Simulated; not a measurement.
**H2ClO (doublet): inputs that go wrong at distance O1–H3 along a hydrogen transfer = 0.960 Å**

2 inputs are run for H2ClO (doublet) as typed; the log has to tell whether the result can be used and what must change.

The runs use an electronic-structure code, Gaussian basis; the settings change from run to run.

### Step 1. What is computed

The geometry derives from fragments relaxed apart (PBE0/def2-TZVP) and kept rigid, so it is no stationary point. A hydrogen atom is moved between rigid fragments.

4 atoms, charge 0, spin multiplicity 2.

Atoms are counted from 1 here; the program's logs count them from 0.

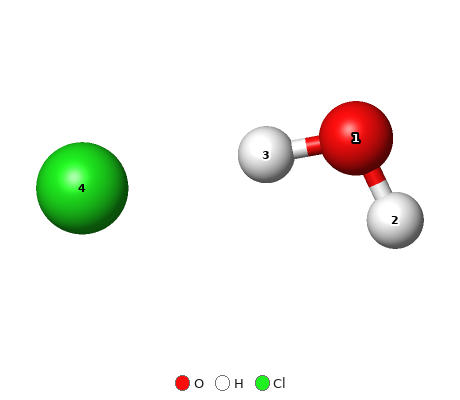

The structure; oxygen red, hydrogen white, chlorine green; atoms are numbered from 1 in the order of the file.

### Step 2. Try 1

in.yaml

```yaml
crystal:
  periodic: [false, false, false]
  atoms:
    - {symbol: O, position_ang: [-0.910305, -0.231644, 0.000000]}
    - {symbol: H, position_ang: [-1.159614, 0.694932, 0.000000]}
    - {symbol: H, position_ang: [0.049224, -0.231644, 0.000000]}
    - {symbol: Cl, position_ang: [2.020695, -0.231644, 0.000000]}
basis:
  gaussian: {orbitals: 6-31G}
magnetization: {spin_polarized: false, initial_magnetization: 1}
correlation: {method: fic_nevpt4_sd, electrons: all, active_space: {window: {electrons: 3, orbitals: 2}, states: [{multiplicity: 2, weights: [1, 0.5, 1]}], root: 0}}
```

Run with:

```console
$ dft run in.yaml --threads 1 --pin off --events-out ev --progress --plain --max-ram 2393MiB
```

The program printed:

```text
Functional definition: HF
  name "HF"
  cite "Fock, Z. Phys. 61, 126 (1930) doi:10.1007/BF01340294"
  parent pbe
  exchange = exact_x
  correlation = 0
473 factors; integrals over basis functions are off by at most 1.2e-7 eV
mean field evaluation 1: about -14567.3245 eV, gradient 3.1e1 eV
mean field evaluation 2: about -14567.3246 eV, gradient 3.1e1 eV
mean field evaluation 4: about -14568.6385 eV, gradient 1.7e1 eV
mean field evaluation 8: about -14569.3449 eV, gradient 2.6e-1 eV
mean field evaluation 16: about -14567.3602 eV, gradient 1.5e1 eV
mean field evaluation 32: about -14569.3331 eV, gradient 2.1e-6 eV
mean field evaluation 64: about -14569.3354 eV, gradient 1.2e0 eV
mean field evaluation 96: about -14569.3319 eV, gradient 1.3e-1 eV
mean field evaluation 128: about -14569.3331 eV, gradient 3.3e-5 eV
mean field -14569.34594680 eV, -535.4135880876 hartree, gradient 1.4e-6 eV, S^2 0.750000; 10 other end points of the search recorded, 0 dependent functions left out
reference -14569.34594680 eV, -535.4135880876 hartree; 14, 13 occupied and 12, 13 virtual orbitals, 473 factors
Error: 3 states are sought, and the space of determinants holds 2 states of this symmetry and spin
```

It took 0.45 s on 1 thread of Arm Neoverse V2, shared host.

**Diagnosis.** The run stopped with an error. It says: «3 states are sought, and the space of determinants holds 2 states of this symmetry and spin». Cure: ask for fewer states or enlarge the space.

### Step 3. Try 2

in.yaml

```yaml
crystal:
  periodic: [false, false, false]
  atoms:
    - {symbol: O, position_ang: [-0.910305, -0.231644, 0.000000]}
    - {symbol: H, position_ang: [-1.159614, 0.694932, 0.000000]}
    - {symbol: H, position_ang: [0.049224, -0.231644, 0.000000]}
    - {symbol: Cl, position_ang: [2.020695, -0.231644, 0.000000]}
basis:
  gaussian: {orbitals: def2-SVP}
magnetization: {spin_polarized: false, initial_magnetization: 1}
correlation: {method: mp2, frozen_orbitals: {O: 0}}
output: {forces: true}
```

Same command.

The program printed:

```text
Functional definition: HF
  name "HF"
  cite "Fock, Z. Phys. 61, 126 (1930) doi:10.1007/BF01340294"
  parent pbe
  exchange = exact_x
  correlation = 0
Error: "frozen_orbitals" has no count for H
```

Wall time 0.03 s (1 thread of Arm Neoverse V2, shared host).

Diagnosis: The run was refused. The frozen-orbital counts are incomplete or too large. To mend it, leave frozen_orbitals out, or give each element a count that its core has.

### Step 4. How the runs ended

| try | level | ended | cause | time |
| --- | --- | --- | --- | --- |
| 1 | NEVPT4(SD)(3,2)/6-31G | stopped by an error | 3 states are sought, and the space of determinants holds 2 states of this symmetry and spin | 0.45 s |
| 2 | MP2 on ROHF/def2-SVP | refused | the frozen-orbital counts are incomplete or too large | 0.03 s |

1 stopped by an error, 1 refused.
